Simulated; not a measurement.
# SiO2 (P3_121): Ge_Si, q = 0

How does the lattice of SiO2 (P3_121) respond to Ge_Si at charge 0, and which states lie at the filling edge? The model is a cell of 72 host atoms with 1 Si taken out and 1 Ge put in.

Main program and level: unnamed code; plane-wave PAW DFT, r2SCAN; relaxation and single points of a defect supercell.

## Step 1: Set-up

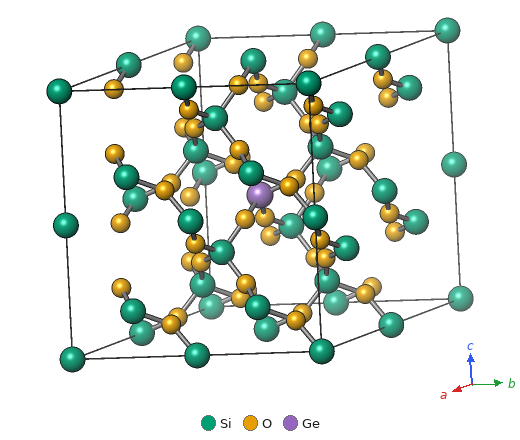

The cell as given, slightly off an axis (silicon teal, oxygen orange, germanium purple). Bonds to atoms that aren't drawn are left out. Some periodic images of atoms are drawn too.

The cell holds 72 atoms: 23 Si, 48 O and 1 Ge. Its edges and angles: a = 9.842 Å, b = 9.842 Å, c = 10.833 Å, α = 90.0°, β = 90.0°, γ = 120.0°. It derives from SiO2 (space group P3_121). Nearest the centre at fractional (0.266, 0.266, 0.500): Ge10 at 0.00 Å, O9 at 1.61 Å, O14 at 1.61 Å, O16 at 1.62 Å, O4 at 1.62 Å, Si30 at 3.06 Å, Si38 at 3.06 Å, Si12 at 3.06 Å.

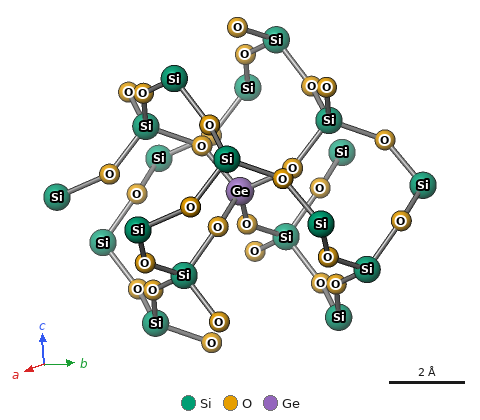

The atoms within 5 Å of the centre.

Screening for the image-charge correction: ε∞ = (2.49, 2.49, 2.52), ε0 = (4.64, 4.64, 4.86), computed on the host (DFPT, PBEsol, on the r2SCAN cell), and a cell off the functional's own equilibrium shifts the ionic part.

The cell's shortest repeat is 9.8 Å.

## Step 2: Relaxation, r2SCAN

Random displacements of about 0.05 Å break the site symmetry at the start, so that the relaxation can reach a distorted minimum if there is one. Forces are taken at one point at (¼, ¼, ¼).

Contents of q0.relax/input.yaml:

```yaml
crystal:
  lattice:
    - [9.84220413, 0.0, 0.0]
    - [-4.92110207, 8.52359881, 0.0]
    - [0.0, 0.0, 10.83306953]
  atoms:
    - { symbol: Si, position: [0.26551436, 0.26551436, 0.0] }
    - { symbol: Si, position: [0.0, 0.23448564, 0.33333333] }
    - { symbol: Si, position: [0.23448564, 0.0, 0.16666667] }
    - { symbol: O, position: [0.13451903, 0.2066065, 0.39229212] }
    - { symbol: O, position: [0.2933935, 0.42791253, 0.05895878] }
    - { symbol: O, position: [0.07208747, 0.36548097, 0.22562545] }
    - { symbol: O, position: [0.2066065, 0.13451903, 0.10770788] }
    - { symbol: O, position: [0.36548097, 0.07208747, 0.27437455] }
    - { symbol: O, position: [0.42791253, 0.2933935, 0.44104122] }
    - { symbol: Ge, position: [0.26551436, 0.26551436, 0.5] }
    - { symbol: Si, position: [0.0, 0.23448564, 0.83333333] }
    - { symbol: Si, position: [0.23448564, 0.0, 0.66666667] }
    - { symbol: O, position: [0.13451903, 0.2066065, 0.89229212] }
    - { symbol: O, position: [0.2933935, 0.42791253, 0.55895878] }
    - { symbol: O, position: [0.07208747, 0.36548097, 0.72562545] }
    - { symbol: O, position: [0.2066065, 0.13451903, 0.60770788] }
    - { symbol: O, position: [0.36548097, 0.07208747, 0.77437455] }
    - { symbol: O, position: [0.42791253, 0.2933935, 0.94104122] }
    - { symbol: Si, position: [0.26551436, 0.76551436, 0.0] }
    - { symbol: Si, position: [0.0, 0.73448564, 0.33333333] }
    - { symbol: Si, position: [0.23448564, 0.5, 0.16666667] }
    - { symbol: O, position: [0.13451903, 0.7066065, 0.39229212] }
    - { symbol: O, position: [0.2933935, 0.92791253, 0.05895878] }
    - { symbol: O, position: [0.07208747, 0.86548097, 0.22562545] }
    - { symbol: O, position: [0.2066065, 0.63451903, 0.10770788] }
    - { symbol: O, position: [0.36548097, 0.57208747, 0.27437455] }
    - { symbol: O, position: [0.42791253, 0.7933935, 0.44104122] }
    - { symbol: Si, position: [0.26551436, 0.76551436, 0.5] }
    - { symbol: Si, position: [0.0, 0.73448564, 0.83333333] }
    - { symbol: Si, position: [0.23448564, 0.5, 0.66666667] }
    - { symbol: O, position: [0.13451903, 0.7066065, 0.89229212] }
    - { symbol: O, position: [0.2933935, 0.92791253, 0.55895878] }
    - { symbol: O, position: [0.07208747, 0.86548097, 0.72562545] }
    - { symbol: O, position: [0.2066065, 0.63451903, 0.60770788] }
    - { symbol: O, position: [0.36548097, 0.57208747, 0.77437455] }
    - { symbol: O, position: [0.42791253, 0.7933935, 0.94104122] }
    - { symbol: Si, position: [0.76551436, 0.26551436, 0.0] }
    - { symbol: Si, position: [0.5, 0.23448564, 0.33333333] }
    - { symbol: Si, position: [0.73448564, 0.0, 0.16666667] }
    - { symbol: O, position: [0.63451903, 0.2066065, 0.39229212] }
    - { symbol: O, position: [0.7933935, 0.42791253, 0.05895878] }
    - { symbol: O, position: [0.57208747, 0.36548097, 0.22562545] }
    - { symbol: O, position: [0.7066065, 0.13451903, 0.10770788] }
    - { symbol: O, position: [0.86548097, 0.07208747, 0.27437455] }
    - { symbol: O, position: [0.92791253, 0.2933935, 0.44104122] }
    - { symbol: Si, position: [0.76551436, 0.26551436, 0.5] }
    - { symbol: Si, position: [0.5, 0.23448564, 0.83333333] }
    - { symbol: Si, position: [0.73448564, 0.0, 0.66666667] }
    - { symbol: O, position: [0.63451903, 0.2066065, 0.89229212] }
    - { symbol: O, position: [0.7933935, 0.42791253, 0.55895878] }
    - { symbol: O, position: [0.57208747, 0.36548097, 0.72562545] }
    - { symbol: O, position: [0.7066065, 0.13451903, 0.60770788] }
    - { symbol: O, position: [0.86548097, 0.07208747, 0.77437455] }
    - { symbol: O, position: [0.92791253, 0.2933935, 0.94104122] }
    - { symbol: Si, position: [0.76551436, 0.76551436, 0.0] }
    - { symbol: Si, position: [0.5, 0.73448564, 0.33333333] }
    - { symbol: Si, position: [0.73448564, 0.5, 0.16666667] }
    - { symbol: O, position: [0.63451903, 0.7066065, 0.39229212] }
    - { symbol: O, position: [0.7933935, 0.92791253, 0.05895878] }
    - { symbol: O, position: [0.57208747, 0.86548097, 0.22562545] }
    - { symbol: O, position: [0.7066065, 0.63451903, 0.10770788] }
    - { symbol: O, position: [0.86548097, 0.57208747, 0.27437455] }
    - { symbol: O, position: [0.92791253, 0.7933935, 0.44104122] }
    - { symbol: Si, position: [0.76551436, 0.76551436, 0.5] }
    - { symbol: Si, position: [0.5, 0.73448564, 0.83333333] }
    - { symbol: Si, position: [0.73448564, 0.5, 0.66666667] }
    - { symbol: O, position: [0.63451903, 0.7066065, 0.89229212] }
    - { symbol: O, position: [0.7933935, 0.92791253, 0.55895878] }
    - { symbol: O, position: [0.57208747, 0.86548097, 0.72562545] }
    - { symbol: O, position: [0.7066065, 0.63451903, 0.60770788] }
    - { symbol: O, position: [0.86548097, 0.57208747, 0.77437455] }
    - { symbol: O, position: [0.92791253, 0.7933935, 0.94104122] }
  host:
    repeats: [2, 2, 2]
    atoms:
      - { symbol: Si, position: [0.53102872, 0.53102872, 0.0] }
      - { symbol: Si, position: [0.0, 0.46897128, 0.66666667] }
      # ... 7 more atoms of the perfect host
basis:
  ecutwfc: 500
  xc_grid: 2
hamiltonian:
  xc: r2scan
  pseudopotentials: { kind: paw, paw: { folder: soft_1 } }
kpoints:
  mp_grid: { grid: [1, 1, 1], shift: [0.25, 0.25, 0.25] }
scf:
  occupations: { method: fixed }
  max_iter: 100
output:
  forces: true
  charged_corrections:
    epsilon: [2.49, 2.49, 2.52]
    static_epsilon: [4.64, 4.64, 4.86]
    defect_position: [0.265514, 0.265514, 0.5]
relax:
  f_tol: 0.02
  max_steps: 80
  random_displacement: { amplitude: 0.05, seed: 8219 }
checkpoint:
  write: "../q0.relax.run"
  compress: false
  write_wavefunctions: true
  write_every: 100000
```

Command:

```sh
$ dft run input.yaml --threads 8 --pin off --max-ram 22609MiB --backend cpu --events-out ev --progress --plain --runs-dir out
```

Numbers of over 12 decimals in the logs are rounded to 6 here.

The log of the run:

```text
[... repeated set-up lines and file paths are left out, and long positions are rounded to six places ...]
Engine: dft, aarch64-unknown-linux-gnu
Pseudopotentials: kind: paw
Pseudopotential: Si, paw, valence charge 4, recommended cutoff 500 eV (meta_gga), soft_1/Si.paw
Pseudopotential: O, paw, valence charge 6, recommended cutoff 500 eV (meta_gga), soft_1/O.paw
Pseudopotential: Ge, paw, valence charge 14, recommended cutoff 500 eV (meta_gga), soft_1/Ge.paw
Functional definition: r2SCAN
  parameter k0 = 0.174
  parameter k1 = 0.065
  parameter a1 = 4.9479
  exchange = r2scan_x(k0 = k0, k1 = k1, a1 = a1)
  correlation = r2scan_c
Crystal: 72 atoms, lattice volume = 908.797 Å³
Basis set: ecut = 500 eV, 23025 PW (Γ), exchange–correlation on 144×144×160 points (8 copies of the dense FFT grid, shifted against one another)
Bands: 269, of which v1, the nominal top of the filled ones, is band 197 counted from 1 (196 counted from 0)
Symmetry: 1 space group operations
k-points: 1
Non-local potential: Si, projectors of the file, l = 0: 2, l = 1: 2, l = 2: 1
Non-local potential: O, projectors of the file, l = 0: 2, l = 1: 2, l = 2: 1
Non-local potential: Ge, projectors of the file, l = 0: 2, l = 1: 2, l = 2: 3, l = 3: 1
PAW form: soft (Blöchl's): semilocal exchange-correlation on the pseudo side does not see the compensation charge
PAW frozen core: Si, regenerated for the run's functional (the file was generated under x = pbe(κ = 0.804, μ = 0.219515), c = pbe(β = 0.066725))
PAW frozen core: O, regenerated for the run's functional (the file was generated under x = pbe(κ = 0.804, μ = 0.219515), c = pbe(β = 0.066725))
PAW frozen core: Ge, regenerated for the run's functional (the file was generated under x = pbe(κ = 0.804, μ = 0.219515), c = pbe(β = 0.066725))
PAW one-centre angular grid: Si, 302 points (default); XC on 160 Gauss nodes
PAW one-centre angular grid: O, 302 points (default); XC on 160 Gauss nodes
PAW one-centre angular grid: Ge, 590 points (default); XC on 160 Gauss nodes
Initial density: superposition of atomic densities (chi_scale 0.1, normalization cell, long waves kept (reshape's long-wave potential 0.35 eV rms))
Initial wavefunctions: pseudopotential atomic-orbital guess
Functional: x = r2scan, c = r2scan; τ floored in thin density (d = 2e-4 eV/Å³)
SCF iter   1: F=—  HF=-46408.440298 eV  |F-HF|=—  |Δ(HF+E_count)|=         —  Δρ=1.31e-1  dr2=1.42e2  dr2_τ=1.64e1  ethr=3.10e-3  ⟨swp⟩=5.0  Hψ=1017  notcnv=0  defer=70
preconditioner: auto → Resta (q_TF=auto, 2.374 Å⁻¹)  ε∞=2.6  [insulator: Δε(μ)=7.465 eV  Ē_g=19.249 eV  n_scr=212 (ndim 8)  ℏωp=24.1 eV  f_vac=0.005  ε∞_Penn≈2.6]
SCF iter   2: F=—  HF=-46375.039103 eV  |F-HF|=—  |Δ(HF+E_count)|=    3.34e1  Δρ=4.46e-2  dr2=9.28e0  dr2_τ=2.80e0  ethr=3.10e-3  ⟨swp⟩=3.0  Hψ=626  notcnv=0  defer=68
SCF iter   3: F=—  HF=-46377.737883 eV  |F-HF|=—  |Δ(HF+E_count)|=    2.70e0  Δρ=2.16e-2  dr2=2.34e0  dr2_τ=1.64e-1  ethr=2.36e-3  ⟨swp⟩=3.0  Hψ=207  notcnv=0  defer=70
SCF iter   4: F=—  HF=-46378.140350 eV  |F-HF|=—  |Δ(HF+E_count)|=   4.02e-1  Δρ=2.10e-3  dr2=2.60e-2  dr2_τ=4.28e-3  ethr=5.95e-4  ⟨swp⟩=3.0  Hψ=479  notcnv=0  defer=70
SCF iter   5: F=—  HF=-46378.150526 eV  |F-HF|=—  |Δ(HF+E_count)|=   1.02e-2  Δρ=1.10e-3  dr2=7.47e-3  dr2_τ=9.10e-4  ethr=6.60e-6  ⟨swp⟩=3.0  Hψ=402  notcnv=0  defer=70
SCF iter   6: F=—  HF=-46378.151773 eV  |F-HF|=—  |Δ(HF+E_count)|=   1.25e-3  Δρ=2.20e-4  dr2=3.53e-4  dr2_τ=5.28e-5  ethr=1.90e-6  ⟨swp⟩=2.0  Hψ=468  notcnv=0  defer=70
SCF iter   7: F=—  HF=-46378.151992 eV  |F-HF|=—  |Δ(HF+E_count)|=   2.19e-4  Δρ=8.30e-5  dr2=4.63e-5  dr2_τ=5.57e-6  ethr=8.97e-8  ⟨swp⟩=2.0  Hψ=398  notcnv=0  defer=70
SCF iter   8: F=-46378.152019 eV  HF=-46378.152019 eV  |F-HF|=1.40e-7  |Δ(HF+E_count)|=   2.65e-5  Δρ=2.54e-5  dr2=4.66e-6  dr2_τ=5.50e-7  ethr=2.54e-9  ⟨swp⟩=5.0  Hψ=1008  notcnv=0
SCF 1 converged in 8 iterations: F = -46378.152019 eV  dr2 = 4.66e-6
  greatest PAW one-centre occupation: 0.999 electrons in one spin orbital (limit 2), on the Ge atom at site 9 (counted from 0), in its partial waves of l = 2
relax step   1: F+E_penalty+E_count = -46378.15201912 eV  Δ(F+E_penalty+E_count) = +0.000e0 eV  max|allowed force component| = 5.491e0 eV/Å  Δτ_max = 0.0000 Å  (8 SCF iters, dr2 threshold 1.00e-5 eV, accepted)
[... the SCF cycles and remarks between the steps are left out from here to the last step ...]
relax step   2: F+E_penalty+E_count = -46380.81178830 eV  Δ(F+E_penalty+E_count) = -2.660e0 eV  max|allowed force component| = 2.423e0 eV/Å  Δτ_max = 0.0802 Å  (6 SCF iters, dr2 threshold 1.00e-4 eV, accepted)
relax step   3: F+E_penalty+E_count = -46382.30563483 eV  Δ(F+E_penalty+E_count) = -1.494e0 eV  max|allowed force component| = 4.353e-1 eV/Å  Δτ_max = 0.2000 Å  (6 SCF iters, dr2 threshold 1.00e-4 eV, accepted)
relax step   4: F+E_penalty+E_count = -46382.35903807 eV  Δ(F+E_penalty+E_count) = -5.340e-2 eV  max|allowed force component| = 7.167e-2 eV/Å  Δτ_max = 0.0524 Å  (7 SCF iters, dr2 threshold 1.18e-5 eV, accepted)
SCF iter   1: F=—  HF=-46382.356098 eV  |F-HF|=—  |Δ(HF+E_count)|=         —  Δρ=1.40e-3  dr2=9.83e-3  dr2_τ=1.10e-1  ethr=2.53e-5  ⟨swp⟩=5.0  Hψ=587  notcnv=0  defer=70
SCF iter   2: F=—  HF=-46382.360747 eV  |F-HF|=—  |Δ(HF+E_count)|=   4.65e-3  Δρ=7.90e-4  dr2=3.57e-3  dr2_τ=1.57e-4  ethr=2.49e-6  ⟨swp⟩=2.0  Hψ=476  notcnv=0  defer=70
SCF iter   3: F=—  HF=-46382.360354 eV  |F-HF|=—  |Δ(HF+E_count)|=   3.93e-4  Δρ=2.76e-4  dr2=4.11e-4  dr2_τ=7.90e-5  ethr=9.06e-7  ⟨swp⟩=2.0  Hψ=400  notcnv=0  defer=70
SCF iter   4: F=—  HF=-46382.360332 eV  |F-HF|=—  |Δ(HF+E_count)|=   2.27e-5  Δρ=9.58e-5  dr2=3.54e-5  dr2_τ=4.77e-6  ethr=1.04e-7  ⟨swp⟩=2.0  Hψ=348  notcnv=0  defer=69
SCF iter   5: F=—  HF=-46382.361085 eV  |F-HF|=—  |Δ(HF+E_count)|=   7.53e-4  Δρ=2.70e-5  dr2=5.79e-6  dr2_τ=8.64e-7  ethr=9.00e-9  ⟨swp⟩=2.0  Hψ=398  notcnv=0  defer=68
SCF iter   6: F=—  HF=-46382.361085 eV  |F-HF|=—  |Δ(HF+E_count)|=   3.38e-7  Δρ=9.26e-6  dr2=6.03e-7  dr2_τ=6.44e-8  ethr=1.47e-9  ⟨swp⟩=2.0  Hψ=379  notcnv=0  defer=68
SCF iter   7: F=-46382.361085 eV  HF=-46382.361085 eV  |F-HF|=9.59e-9  |Δ(HF+E_count)|=   1.03e-7  Δρ=3.35e-6  dr2=8.18e-8  dr2_τ=7.21e-9  ethr=2.54e-11  ⟨swp⟩=5.0  Hψ=994  notcnv=0
SCF 5 converged in 7 iterations: F = -46382.361085 eV  dr2 = 8.18e-8
relax step   5: F+E_penalty+E_count = -46382.36108461 eV  Δ(F+E_penalty+E_count) = -2.047e-3 eV  max|allowed force component| = 1.278e-2 eV/Å  Δτ_max = 0.0140 Å  (7 SCF iters, accepted)
NSCF: frozen V_eff on 1 k-points
the band table was solved once a step of the walk had ended and its energy, with any forces and stress, was formed, with the checks that follow a solve (1418 applications of the Hamiltonian). They found nothing against the state; [...]
iter 1 solved again at ethr=2.08e-11 eV; its pass at ethr=3.10e-3 eV (dr2=8.19e-8 eV) is discarded
SCF iter   1: F=—  HF=-46382.361085 eV  |F-HF|=—  |Δ(HF+E_count)|=         —  Δρ=3.34e-6  dr2=8.17e-8  dr2_τ=7.20e-9  ethr=2.08e-11  ⟨swp⟩=1.0  Hψ=749  notcnv=0
SCF iter   2: F=-46382.361085 eV  HF=-46382.361085 eV  |F-HF|=9.28e-9  |Δ(HF+E_count)|=   3.40e-9  Δρ=1.48e-6  dr2=1.92e-8  dr2_τ=1.13e-9  ethr=2.07e-11  ⟨swp⟩=4.0  Hψ=810  notcnv=0
SCF 6 converged in 2 iterations: F = -46382.361085 eV  dr2 = 1.92e-8
NSCF: frozen V_eff on 1 k-points
the band table was solved once a step of the walk had ended and its energy, with any forces and stress, was formed, with the checks that follow a solve (946 applications of the Hamiltonian). They found nothing against the state; [...]
SCF converged after 2 iterations
Free energy (F): -46382.361085 eV
Harris-Foulkes:  -46382.361085 eV  (|F-HF|=9.28e-9)
Internal energy: -46382.361085 eV  (E = F + TS)
E sigma→0 (E₀):  -46382.361085 eV
Fermi energy:    2.052267 eV
--- Per-component energies (eV) ---
  E_band       = -2117.758102
  E_kinetic    = 9443.615071
  E_local      = -26379.033415  (includes V_loc(G=0)·N_el)
  E_nonlocal   = 3198.567326
  E_hartree    = 10025.827737
  E_xc         = -4731.285342
  E_vxc        = -6235.353762  (∫ρ·V_xc dr)
  E_paw        = -21921.526449  (= ΣΔE_a)
  E_vpaw       = -2587.359195  (= ΣTr[D̂ρ^β])
  E_aug_tail   = 0.013667  (compensation charges beyond the density's cutoff)
  E_vtau       = 390.136796  (kinetic-family band-sum trace: ∫τ·v_τ [+ j·A + Jᵃ·Aᵃ] dr)
  E_ewald      = -16014.162784
  E_core_change = -4.376896  (= ΣΔE_core)
  E_smearing   = -0.000000  (= −TS)
  E_closure    = -0.000000  (closes the sum)
  Σ components = -46382.361085   (vs F -46382.361085, Δ=0.00e0)
--- Forces (eV/Å), atoms counted from 1 ---
  atom   1  Si    -0.00086216    -0.00353332     0.01094615
  atom   2  Si    -0.00057889     0.00442876     0.00282974
  [... 1 atom left out ...]
  atom   4  O     -0.00112165    -0.00099391     0.00291499
  [... 4 atoms left out ...]
  atom   9  O      0.00424261    -0.00542855    -0.00389056
  atom  10  Ge     0.00221148     0.00517232    -0.00373187
  [... 1 atom left out ...]
  atom  12  Si     0.00968286     0.00648052    -0.00928422
  [... 1 atom left out ...]
  atom  14  O     -0.00481271     0.00233352     0.00363124
  [... 1 atom left out ...]
  atom  16  O     -0.00293018     0.00159565     0.00164489
  [... 13 atoms left out ...]
  atom  30  Si     0.00897648    -0.00725644     0.00049827
  [... 1 atom left out ...]
  atom  32  O     -0.00448091     0.00004836     0.00285347
  [... 5 atoms left out ...]
  atom  38  Si    -0.00773020    -0.00293549    -0.00401856
  [... 34 atoms left out ...]
  max |Σ_I F_I| component: 7.76e-4 eV/Å
--- Band table (eV) ---
  k-point 0: bands = ["-21.7276", "-21.7107", "-21.7073", "-21.3636", [... 261 left out ...] "14.9374", "14.9810", "15.0768", "15.1290"]
--- Relaxed structure (5 steps of the walk, 5 accepted, 0 SCFs on fresh bases) ---
  F+E_penalty+E_count = -46382.36108461 eV   max|allowed force component| = 1.278e-2 eV/Å
  atoms:
    - { symbol: Si, position: [0.268409, 0.268182, -0.000315] }
    - { symbol: Si, position: [0.000346, 0.232997, 0.329854] }
    [... 1 atom left out ...]
    - { symbol: O, position: [0.136067, 0.200175, 0.379755] }
    [... 4 atoms left out ...]
    - { symbol: O, position: [0.447761, 0.298979, 0.445188] }
    - { symbol: Ge, position: [0.270365, 0.269909, 0.499778] }
    [... 1 atom left out ...]
    - { symbol: Si, position: [0.233235, -0.000258, 0.669693] }
    [... 1 atom left out ...]
    - { symbol: O, position: [0.299233, 0.447170, 0.554505] }
    [... 1 atom left out ...]
    - { symbol: O, position: [0.200342, 0.135316, 0.619576] }
    [... 13 atoms left out ...]
    - { symbol: Si, position: [0.233902, 0.506677, 0.667178] }
    [... 1 atom left out ...]
    - { symbol: O, position: [0.292726, 0.934175, 0.557127] }
    [... 5 atoms left out ...]
    - { symbol: Si, position: [0.507267, 0.233808, 0.332389] }
    [... 34 atoms left out ...]
```

Wall time 63 s (8 threads of Arm Neoverse V2, shared host); peak memory 2.2 GiB.

The steps of the relaxation:

```csv
step,energy less that of the first step (eV),largest force component (eV/Å)
1,0.0000,5.4914
2,-2.6598,2.4227
3,-4.1536,0.4353
4,-4.2070,0.0717
5,-4.2091,0.0128
```

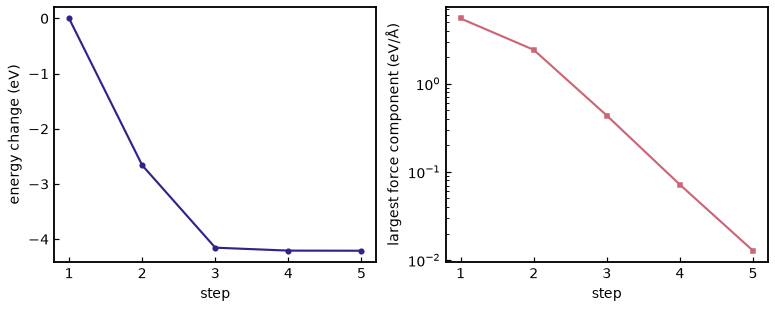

Energy and largest force along the relaxation.

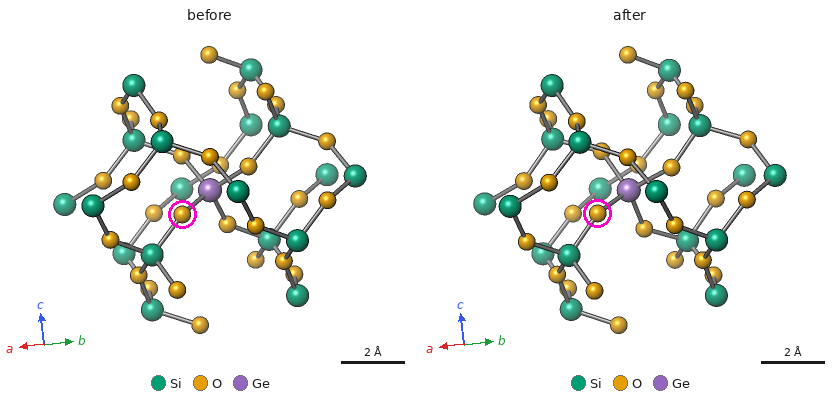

Before and after: the atoms that start within 5 Å of the centre. O9, which moves most, is ringed if it is among them.

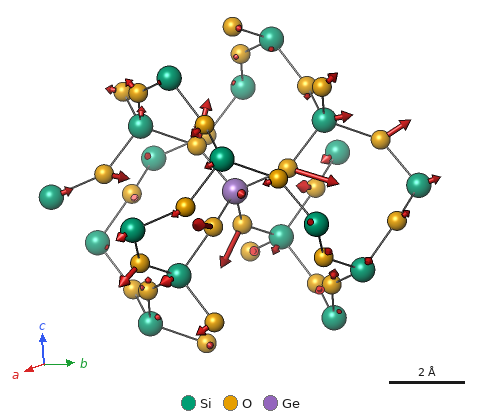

Displacements in the relaxation from the typed sites near the centre, exaggerated, the mean shift taken out; the longest in the cell stands for 0.17 Å.

The atoms that moved most (Å, from the sites as typed, ahead of the random displacement, the mean shift of all atoms taken out):

```csv
atom,dx,dy,dz,length
O9,0.162,0.043,0.047,0.174
O14,-0.043,0.160,-0.046,0.172
O4,0.041,-0.059,-0.133,0.152
O16,-0.071,0.002,0.131,0.149
O40,0.090,-0.016,-0.052,0.105
O34,-0.059,0.068,0.051,0.103
O45,0.066,-0.015,0.019,0.071
Si38,0.069,-0.010,-0.008,0.070
```

The largest force component ends at 0.0128 eV/Å, within the tolerance of 0.02 eV/Å. The energy fell by 4.21 eV, counted from the randomly displaced start.

Neighbours of Ge10 at the end:

| atom | distance (Å) |
| --- | --- |
| O14 | 1.726 |
| O9 | 1.726 |
| O16 | 1.732 |
| O4 | 1.732 |
| Si2 | 3.101 |
| Si12 | 3.102 |
| Si38 | 3.111 |
| Si30 | 3.112 |

(Continued in part 2 of 2.)

[Logs are printed without paths, hosts, clocks, repeated set-up lines and the standing remarks that a program may print on its own settings, such as how far it seeks lower states.]

[Hosts, paths, dates, database ids (printed as entryN), source tags and the programs' standing remarks are cut or masked in the printed files.]

[A defect's name tells the site on which it was built; relaxed atoms can leave that site.]

[For some hosts the program warned that the k-mesh of the response run may be too coarse for force constants and the static dielectric constant; such warnings are not shown here.]
